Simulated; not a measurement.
# Pb_Al in AlN (F-43m), charge +1

One charge state (+1) of a substitutional impurity in AlN (F-43m), run in a cell of 54 host atoms with 1 Al taken out and 1 Pb put in.

Main program and level: unnamed code; plane-wave PAW DFT, r2SCAN; relaxation and single points of a defect supercell at fixed charge in a uniform background.

### Step 1. The structure

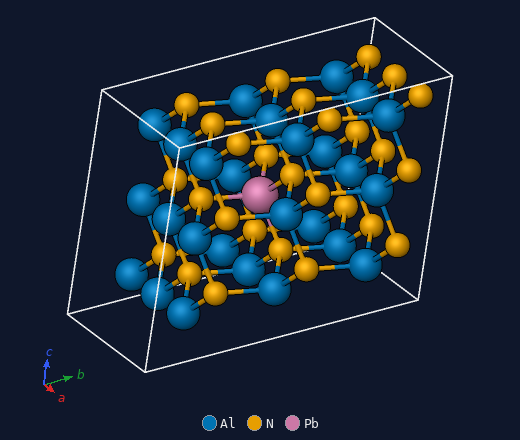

The cell as given, slightly off an axis (aluminium blue, nitrogen orange, lead pink).

The cell holds 54 atoms: 26 Al, 27 N and 1 Pb. Cell: a = 9.269 Å, b = 9.269 Å, c = 9.269 Å, α = 60.0°, β = 60.0°, γ = 60.0°. It derives from AlN (space group F-43m). Nearest the centre at fractional (0.333, 0.667, 0.667): Pb35 at 0.00 Å, N34 at 1.89 Å, N18 at 1.89 Å, N30 at 1.89 Å, N36 at 1.89 Å, Al23 at 3.09 Å, Al31 at 3.09 Å, Al21 at 3.09 Å. The cell carries charge +1.

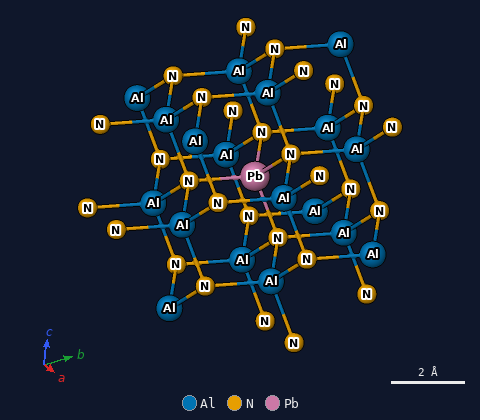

The atoms within 5 Å of the centre.

As a file:

```xyz
54
Lattice="0.0000 6.5542 6.5542 6.5542 0.0000 6.5542 6.5542 6.5542 0.0000" Properties=species:S:1:pos:R:3 pbc="T T T"
Al    0.0000    0.0000    0.0000
N     1.0924    1.0924    1.0924
Al    2.1847    2.1847    0.0000
N     3.2771    3.2771    1.0924
Al    4.3695    4.3695    0.0000
N     5.4618    5.4618    1.0924
Al    2.1847    0.0000    2.1847
N     3.2771    1.0924    3.2771
Al    4.3695    2.1847    2.1847
N     5.4618    3.2771    3.2771
Al    6.5542    4.3695    2.1847
N     7.6466    5.4618    3.2771
Al    4.3695    0.0000    4.3695
N     5.4618    1.0924    5.4618
Al    6.5542    2.1847    4.3695
N     7.6466    3.2771    5.4618
Al    8.7389    4.3695    4.3695
N     9.8313    5.4618    5.4618
Al    0.0000    2.1847    2.1847
N     1.0924    3.2771    3.2771
Al    2.1847    4.3695    2.1847
N     3.2771    5.4618    3.2771
Al    4.3695    6.5542    2.1847
N     5.4618    7.6466    3.2771
Al    2.1847    2.1847    4.3695
N     3.2771    3.2771    5.4618
Al    4.3695    4.3695    4.3695
N     5.4618    5.4618    5.4618
Al    6.5542    6.5542    4.3695
N     7.6466    7.6466    5.4618
Al    4.3695    2.1847    6.5542
N     5.4618    3.2771    7.6466
Al    6.5542    4.3695    6.5542
N     7.6466    5.4618    7.6466
Pb    8.7389    6.5542    6.5542
N     9.8313    7.6466    7.6466
Al    0.0000    4.3695    4.3695
N     1.0924    5.4618    5.4618
Al    2.1847    6.5542    4.3695
N     3.2771    7.6466    5.4618
Al    4.3695    8.7389    4.3695
N     5.4618    9.8313    5.4618
Al    2.1847    4.3695    6.5542
N     3.2771    5.4618    7.6466
Al    4.3695    6.5542    6.5542
N     5.4618    7.6466    7.6466
Al    6.5542    8.7389    6.5542
N     7.6466    9.8313    7.6466
Al    4.3695    4.3695    8.7389
N     5.4618    5.4618    9.8313
Al    6.5542    6.5542    8.7389
N     7.6466    7.6466    9.8313
Al    8.7389    8.7389    8.7389
N     9.8313    9.8313    9.8313
```

The host's dielectric constants go in as inputs: 4.64 for the electrons alone, 8.51 with the ions, computed on the host (DFPT, PBEsol, on the r2SCAN cell), and a cell off the functional's own equilibrium shifts the ionic part.

The cell's shortest repeat is 9.3 Å.

### Step 2. Relaxing the atoms, r2SCAN

Each atom starts 0.05 Å or so off its site in a random direction: a symmetric start keeps its symmetry, and would miss off-centre moves and Jahn–Teller distortions. Forces are taken at one point at (¼, ¼, ¼). The cell holds 1 electron fewer than the neutral one, with a uniform background that keeps it neutral on the whole.

qp1.relax/input.yaml

```yaml
crystal:
  lattice:
    - [0.0, 2.18472995, 2.18472995]
    - [2.18472995, 0.0, 2.18472995]
    - [2.18472995, 2.18472995, 0.0]
  atoms:
    - { symbol: Al, position: [0.0, 0.0, 0.0] }
    - { symbol: "N", position: [0.25, 0.25, 0.25] }
  supercell: [3, 3, 3]
  defects: [{ substitution: { at: 34, symbol: Pb } }]
total_charge: 1
basis:
  ecutwfc: 500
  xc_grid: 2
hamiltonian:
  xc: r2scan
  pseudopotentials: { kind: paw, paw: { folder: soft_1 } }
kpoints:
  mp_grid: { grid: [1, 1, 1], shift: [0.25, 0.25, 0.25] }
scf:
  occupations: { method: fixed }
  max_iter: 100
output:
  forces: true
  charged_corrections: { epsilon: 4.64, static_epsilon: 8.51 }
relax:
  f_tol: 0.02
  max_steps: 80
  random_displacement: { amplitude: 0.05, seed: 4859 }
checkpoint:
  write: "../qp1.relax.run"
  compress: false
  write_wavefunctions: true
  write_every: 100000
```

Started as:

```bash
dft run input.yaml --threads 4 --pin off --max-ram 7536MiB --backend cpu --events-out ev --progress --plain --runs-dir out
```

Numbers of over 12 decimals in the logs are rounded to 6 here.

Output:

```text
[... repeated set-up lines and file paths are left out, and long positions are rounded to six places ...]
Engine: dft, aarch64-unknown-linux-gnu
Pseudopotentials: kind: paw
Pseudopotential: Al, paw, valence charge 3, recommended cutoff 500 eV (meta_gga), soft_1/Al.paw
Pseudopotential: N, paw, valence charge 5, recommended cutoff 500 eV (meta_gga), soft_1/N.paw
Pseudopotential: Pb, paw, valence charge 14, recommended cutoff 500 eV (meta_gga), soft_1/Pb.paw
Functional definition: r2SCAN
  parameter k0 = 0.174
  parameter k1 = 0.065
  parameter a1 = 4.9479
  exchange = r2scan_x(k0 = k0, k1 = k1, a1 = a1)
  correlation = r2scan_c
Crystal: 54 atoms, lattice volume = 563.102 Å³
Basis set: ecut = 500 eV, 14331 PW (Γ), exchange–correlation on 144×144×144 points (8 copies of the dense FFT grid, shifted against one another)
Bands: 167, of which v1, the nominal top of the filled ones, is band 113 counted from 1 (112 counted from 0)
Symmetry: 1 space group operations
k-points: 1
Non-local potential: Al, projectors of the file, l = 0: 2, l = 1: 2, l = 2: 1
Non-local potential: N, projectors of the file, l = 0: 2, l = 1: 2, l = 2: 1
Non-local potential: Pb, projectors of the file, l = 0: 2, l = 1: 2, l = 2: 2, l = 3: 1
PAW form: soft (Blöchl's): semilocal exchange-correlation on the pseudo side does not see the compensation charge
PAW frozen core: Al, regenerated for the run's functional (the file was generated under x = pbe(κ = 0.804, μ = 0.219515), c = pbe(β = 0.066725))
PAW frozen core: N, regenerated for the run's functional (the file was generated under x = pbe(κ = 0.804, μ = 0.219515), c = pbe(β = 0.066725))
PAW frozen core: Pb, regenerated for the run's functional (the file was generated under x = pbe(κ = 0.804, μ = 0.219515), c = pbe(β = 0.066725))
PAW one-centre angular grid: Al, 302 points (default); XC on 160 Gauss nodes
PAW one-centre angular grid: N, 302 points (default); XC on 160 Gauss nodes
PAW one-centre angular grid: Pb, 590 points (default); XC on 160 Gauss nodes
Initial density: superposition of atomic densities (chi_scale 0.1, normalization cell, long waves kept (reshape's long-wave potential 0.03 eV rms))
Initial wavefunctions: pseudopotential atomic-orbital guess
Functional: x = r2scan, c = r2scan; τ floored in thin density (d = 2e-4 eV/Å³)
SCF iter   1: F=—  HF=-36479.226442 eV  |F-HF|=—  |Δ(HF+E_count)|=         —  Δρ=1.43e-1  dr2=1.41e2  dr2_τ=1.58e1  ethr=3.10e-3  ⟨swp⟩=6.0  Hψ=666  notcnv=0  defer=50
preconditioner: auto → Resta (q_TF=auto, 2.343 Å⁻¹)  ε∞=3.2  [insulator: Δε(μ)=5.492 eV  Ē_g=15.725 eV  n_scr=112 (ndim 8)  ℏωp=23.5 eV  f_vac=0.000  ε∞_Penn≈3.2]
SCF iter   2: F=—  HF=-36443.605098 eV  |F-HF|=—  |Δ(HF+E_count)|=    3.56e1  Δρ=4.87e-2  dr2=9.34e0  dr2_τ=3.06e0  ethr=3.10e-3  ⟨swp⟩=4.0  Hψ=343  notcnv=0  defer=50
SCF iter   3: F=—  HF=-36446.219026 eV  |F-HF|=—  |Δ(HF+E_count)|=    2.61e0  Δρ=2.49e-2  dr2=2.20e0  dr2_τ=1.17e-1  ethr=3.10e-3  ⟨swp⟩=3.0  Hψ=265  notcnv=0  defer=50
SCF iter   4: F=—  HF=-36446.500599 eV  |F-HF|=—  |Δ(HF+E_count)|=   2.82e-1  Δρ=2.68e-3  dr2=3.02e-2  dr2_τ=3.91e-3  ethr=9.73e-4  ⟨swp⟩=4.0  Hψ=236  notcnv=0  defer=52
SCF iter   5: F=—  HF=-36446.500217 eV  |F-HF|=—  |Δ(HF+E_count)|=   3.82e-4  Δρ=1.34e-3  dr2=1.04e-2  dr2_τ=1.61e-3  ethr=1.34e-5  ⟨swp⟩=3.0  Hψ=337  notcnv=0  defer=52
SCF iter   6: F=—  HF=-36446.498217 eV  |F-HF|=—  |Δ(HF+E_count)|=   2.00e-3  Δρ=2.65e-4  dr2=5.08e-4  dr2_τ=1.91e-5  ethr=4.58e-6  ⟨swp⟩=2.0  Hψ=229  notcnv=0  defer=52
SCF iter   7: F=—  HF=-36446.497936 eV  |F-HF|=—  |Δ(HF+E_count)|=   2.80e-4  Δρ=7.49e-5  dr2=2.94e-5  dr2_τ=3.06e-6  ethr=2.25e-7  ⟨swp⟩=4.0  Hψ=313  notcnv=0  defer=52
SCF iter   8: F=-36446.497938 eV  HF=-36446.497942 eV  |F-HF|=3.42e-6  |Δ(HF+E_count)|=   5.26e-6  Δρ=3.14e-5  dr2=5.23e-6  dr2_τ=8.78e-7  ethr=4.42e-9  ⟨swp⟩=5.0  Hψ=589  notcnv=0
SCF 1 converged in 8 iterations: F = -36446.497938 eV  dr2 = 5.23e-6
  greatest PAW one-centre occupation: 0.981 electrons in one spin orbital (limit 2), on the Pb atom at site 34 (counted from 0), in its partial waves of l = 2
relax step   1: F+E_penalty+E_count = -36446.49793831 eV  Δ(F+E_penalty+E_count) = +0.000e0 eV  max|allowed force component| = 4.690e0 eV/Å  Δτ_max = 0.0000 Å  (8 SCF iters, dr2 threshold 1.00e-5 eV, accepted)
[... the SCF cycles and remarks between the steps are left out from here to the last step ...]
relax step   2: F+E_penalty+E_count = -36450.36189398 eV  Δ(F+E_penalty+E_count) = -3.864e0 eV  max|allowed force component| = 1.187e0 eV/Å  Δτ_max = 0.1982 Å  (6 SCF iters, dr2 threshold 1.00e-4 eV, accepted)
relax step   3: F+E_penalty+E_count = -36450.93964682 eV  Δ(F+E_penalty+E_count) = -5.778e-1 eV  max|allowed force component| = 1.151e-1 eV/Å  Δτ_max = 0.0629 Å  (6 SCF iters, dr2 threshold 8.80e-5 eV, accepted)
relax step   4: F+E_penalty+E_count = -36450.93771240 eV  Δ(F+E_penalty+E_count) = +1.934e-3 eV  max|allowed force component| = 2.009e-1 eV/Å  Δτ_max = 0.0343 Å  (6 SCF iters, dr2 threshold 8.29e-7 eV, rejected (line search))
SCF iter   1: F=—  HF=-36450.941389 eV  |F-HF|=—  |Δ(HF+E_count)|=         —  Δρ=1.45e-3  dr2=8.36e-3  dr2_τ=2.68e-2  ethr=3.55e-5  ⟨swp⟩=6.0  Hψ=340  notcnv=0  defer=52
SCF iter   2: F=—  HF=-36450.944308 eV  |F-HF|=—  |Δ(HF+E_count)|=   2.92e-3  Δρ=6.87e-4  dr2=1.93e-3  dr2_τ=2.17e-4  ethr=3.70e-6  ⟨swp⟩=3.0  Hψ=372  notcnv=0  defer=52
SCF iter   3: F=—  HF=-36450.943953 eV  |F-HF|=—  |Δ(HF+E_count)|=   3.56e-4  Δρ=2.69e-4  dr2=3.05e-4  dr2_τ=3.38e-5  ethr=8.56e-7  ⟨swp⟩=2.0  Hψ=229  notcnv=0  defer=52
SCF iter   4: F=—  HF=-36450.943943 eV  |F-HF|=—  |Δ(HF+E_count)|=   1.00e-5  Δρ=6.37e-5  dr2=1.21e-5  dr2_τ=1.12e-6  ethr=1.35e-7  ⟨swp⟩=3.0  Hψ=232  notcnv=0  defer=52
SCF iter   5: F=—  HF=-36450.943698 eV  |F-HF|=—  |Δ(HF+E_count)|=   2.44e-4  Δρ=1.78e-5  dr2=1.62e-6  dr2_τ=2.11e-7  ethr=5.36e-9  ⟨swp⟩=2.0  Hψ=229  notcnv=0  defer=52
SCF iter   6: F=—  HF=-36450.943698 eV  |F-HF|=—  |Δ(HF+E_count)|=   1.91e-7  Δρ=6.09e-6  dr2=2.20e-7  dr2_τ=3.22e-8  ethr=7.17e-10  ⟨swp⟩=2.0  Hψ=230  notcnv=0  defer=52
SCF iter   7: F=-36450.943698 eV  HF=-36450.943698 eV  |F-HF|=2.42e-9  |Δ(HF+E_count)|=   2.56e-8  Δρ=1.90e-6  dr2=1.40e-8  dr2_τ=1.90e-9  ethr=4.42e-11  ⟨swp⟩=5.0  Hψ=511  notcnv=0
SCF 5 converged in 7 iterations: F = -36450.943698 eV  dr2 = 1.40e-8
relax step   5: F+E_penalty+E_count = -36450.94369838 eV  Δ(F+E_penalty+E_count) = -4.052e-3 eV  max|allowed force component| = 1.353e-2 eV/Å  Δτ_max = 0.0139 Å  (7 SCF iters, accepted)
NSCF: frozen V_eff on 1 k-points
the band table was solved once a step of the walk had ended and its energy, with any forces and stress, was formed, with the checks that follow a solve (962 applications of the Hamiltonian). They found nothing against the state; [...]
iter 1 solved again at ethr=6.22e-12 eV; its pass at ethr=3.10e-3 eV (dr2=1.40e-8 eV) is discarded
SCF iter   1: F=—  HF=-36450.943698 eV  |F-HF|=—  |Δ(HF+E_count)|=         —  Δρ=1.90e-6  dr2=1.40e-8  dr2_τ=1.90e-9  ethr=6.22e-12  ⟨swp⟩=1.0  Hψ=467  notcnv=0
SCF iter   2: F=-36450.943698 eV  HF=-36450.943698 eV  |F-HF|=2.86e-9  |Δ(HF+E_count)|=   3.97e-9  Δρ=9.50e-7  dr2=3.18e-9  dr2_τ=3.51e-10  ethr=6.21e-12  ⟨swp⟩=3.0  Hψ=397  notcnv=0
SCF 6 converged in 2 iterations: F = -36450.943698 eV  dr2 = 3.18e-9
NSCF: frozen V_eff on 1 k-points
the band table was solved once a step of the walk had ended and its energy, with any forces and stress, was formed, with the checks that follow a solve (662 applications of the Hamiltonian). They found nothing against the state; [...]
SCF converged after 2 iterations
Free energy (F): -36450.943698 eV
Harris-Foulkes:  -36450.943698 eV  (|F-HF|=2.86e-9)
Internal energy: -36450.943698 eV  (E = F + TS)
E sigma→0 (E₀):  -36450.943698 eV
Fermi energy:    7.145907 eV
--- Per-component energies (eV) ---
  E_band       = 310.149787
  E_kinetic    = 4536.951620
  E_local      = -6972.416113  (includes V_loc(G=0)·N_el)
  E_nonlocal   = 1479.971645
  E_hartree    = 2666.581420
  E_xc         = -2746.900494
  E_vxc        = -3286.037305  (∫ρ·V_xc dr)
  E_paw        = -26293.814149  (= ΣΔE_a)
  E_vpaw       = -959.246401  (= ΣTr[D̂ρ^β])
  E_aug_tail   = -0.000195  (compensation charges beyond the density's cutoff)
  E_vtau       = 177.763593  (kinetic-family band-sum trace: ∫τ·v_τ [+ j·A + Jᵃ·Aᵃ] dr)
  E_ewald      = -9119.921675
  E_core_change = -1.395758  (= ΣΔE_core)
  E_smearing   = -0.000000  (= −TS)
  E_closure    = 0.000000  (closes the sum)
  E_deformation_potential = 17.632056  (in the stress; not in F)
  Σ components = -36450.943698   (vs F -36450.943698, Δ=0.00e0)
--- Forces (eV/Å), atoms counted from 1 ---
  atom   1  Al     0.00013795     0.00259364    -0.00231985
  atom   2  N     -0.00330092    -0.00233777     0.00180705
  [... 2 atoms left out ...]
  atom   5  Al    -0.00112758     0.00171296    -0.00179641
  [... 12 atoms left out ...]
  atom  18  N     -0.00199580    -0.00347762    -0.00190258
  [... 4 atoms left out ...]
  atom  23  Al    -0.00228892     0.00725828     0.00455537
  [... 1 atom left out ...]
  atom  25  Al    -0.00604203    -0.00520736     0.01270518
  [... 4 atoms left out ...]
  atom  30  N      0.00137279    -0.00197027    -0.00200728
  atom  31  Al     0.00004286     0.00594626     0.00360167
  [... 2 atoms left out ...]
  atom  34  N     -0.00183124    -0.00262666    -0.00339808
  atom  35  Pb    -0.00423370     0.00863283     0.00803711
  atom  36  N     -0.00620829    -0.00707011    -0.00534300
  [... 16 atoms left out ...]
  atom  53  Al     0.00402964     0.00347842    -0.00078513
  [... 1 atom left out ...]
  max |Σ_I F_I| component: 8.84e-3 eV/Å
--- Charged-cell corrections in eV (Makov–Payne, q = +1.000 e, ε = 8.510) ---
  F (periodic)     = -36450.943698  (uncorrected; the corrections below are reported, never added to it)
  E_corr1          = +0.295917  (monopole, q²α_M/2εL)
  F Makov-Payne    = -36450.647782  (F + E_corr1; no measured alignment; for a localised charge, not one spread in a band: unchecked)
  no potential alignment in this run, which stands beside a crystal: run the host's input off dft write-host-input, and read the two finished runs by dft place-levels (neither reads a slab, a wire or a sheet, whose cell leaves a vacuum)
--- Band table (eV) ---
  k-point 0: bands = ["-9.8420", "-9.8404", "-9.8338", "-9.0624", [... 159 left out ...] "18.5802", "18.5965", "19.0579", "19.1987"]
--- Relaxed structure (5 steps of the walk, 4 accepted, 0 SCFs on fresh bases) ---
  F+E_penalty+E_count = -36450.94369838 eV   max|allowed force component| = 1.353e-2 eV/Å
  atoms:
    - { symbol: Al, position: [0.000259, -4.018018370475616e-5, 9.655612316331658e-5] }
    - { symbol: N, position: [0.084384, 0.083054, 0.083255] }
    [... 2 atoms left out ...]
    - { symbol: Al, position: [-0.004863, 0.006301, 0.665647] }
    [... 12 atoms left out ...]
    - { symbol: N, position: [0.057484, 0.758139, 0.758314] }
    [... 4 atoms left out ...]
    - { symbol: Al, position: [0.333138, 0.007746, 0.665779] }
    [... 1 atom left out ...]
    - { symbol: Al, position: [0.333023, 0.327457, 0.006561] }
    [... 4 atoms left out ...]
    - { symbol: N, position: [0.425788, 0.389717, 0.758342] }
    - { symbol: Al, position: [0.333146, 0.665615, 0.007905] }
    [... 2 atoms left out ...]
    - { symbol: N, position: [0.425782, 0.758169, 0.389916] }
    - { symbol: Pb, position: [0.335179, 0.667454, 0.667643] }
    - { symbol: N, position: [0.428058, 0.760439, 0.760619] }
    [... 16 atoms left out ...]
    - { symbol: Al, position: [0.675376, 0.665580, 0.665747] }
    [... 1 atom left out ...]
```

Wall time 50 s (4 threads of Arm Neoverse V1, shared host); peak memory 1.2 GiB; 3.2 min of CPU time.

Relaxation path:

```tsv
step	energy less that of the first step (eV)	largest force component (eV/Å)
1	0.0000	4.6901
2	-3.8640	1.1868
3	-4.4417	0.1151
4	-4.4398	0.2009
5	-4.4458	0.0135
```

Relaxation step 4 was tried and not accepted.

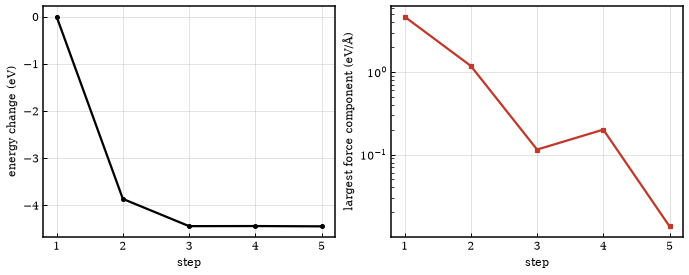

Energy and largest force along the relaxation.

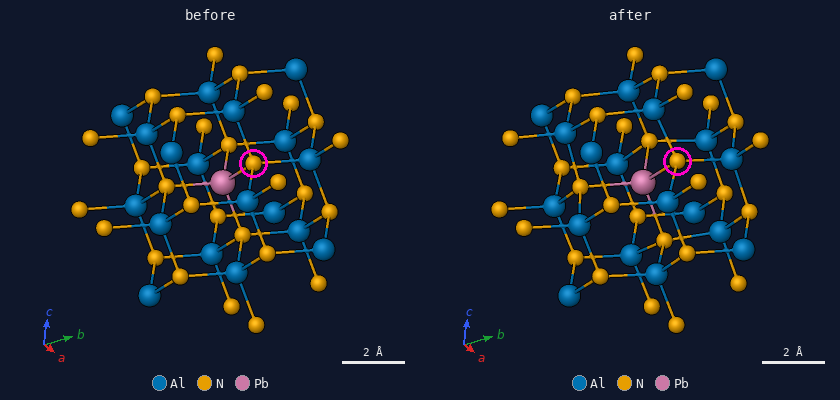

Before and after: the atoms that start within 5 Å of the centre. N36, which moves most, is ringed if it is among them.

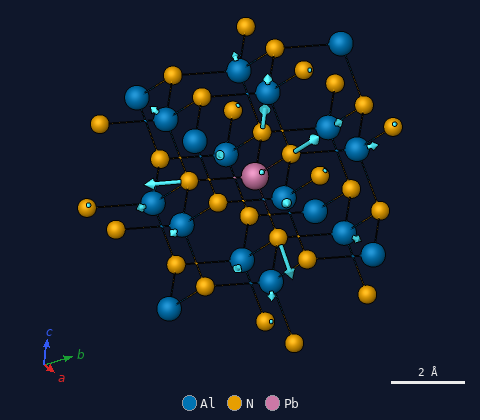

Displacements in the relaxation from the typed sites near the centre, exaggerated, the mean shift taken out; the longest in the cell stands for 0.24 Å.

The atoms that moved most (Å, from the sites as typed, ahead of the random displacement, the mean shift of all atoms taken out):

```tsv
atom	dx	dy	dz	length
N36	0.140	0.140	0.140	0.242
N30	-0.120	0.110	-0.120	0.202
N34	-0.120	-0.120	0.110	0.202
N18	0.110	-0.119	-0.119	0.201
Al53	-0.011	0.047	0.047	0.067
Al23	0.047	-0.011	0.046	0.067
Al31	0.047	0.046	-0.011	0.067
Al29	-0.042	-0.017	-0.042	0.062
```

The largest force component ends at 0.0135 eV/Å, within the tolerance of 0.02 eV/Å. The energy fell by 4.45 eV, counted from the randomly displaced start.

Neighbours of Pb35 at the end:

```tsv
atom	distance (Å)
N18	2.102
N34	2.102
N30	2.102
N36	2.110
Al53	3.136
Al31	3.136
Al23	3.136
Al13	3.146
Al5	3.146
Al51	3.146
Al47	3.147
Al25	3.147
Al21	3.147
Al17	3.168
Al33	3.169
Al29	3.169
```

(Continued in part 2 of 2.)

[Logs are printed without paths, hosts, clocks, repeated set-up lines and the standing remarks that a program may print on its own settings, such as how far it seeks lower states.]

[Hosts, paths, dates, database ids (printed as entryN), source tags and the programs' standing remarks are cut or masked in the printed files.]

[A defect's name tells the site on which it was built; relaxed atoms can leave that site.]

[For some hosts the program warned that the k-mesh of the response run may be too coarse for force constants and the static dielectric constant; such warnings are not shown here.]
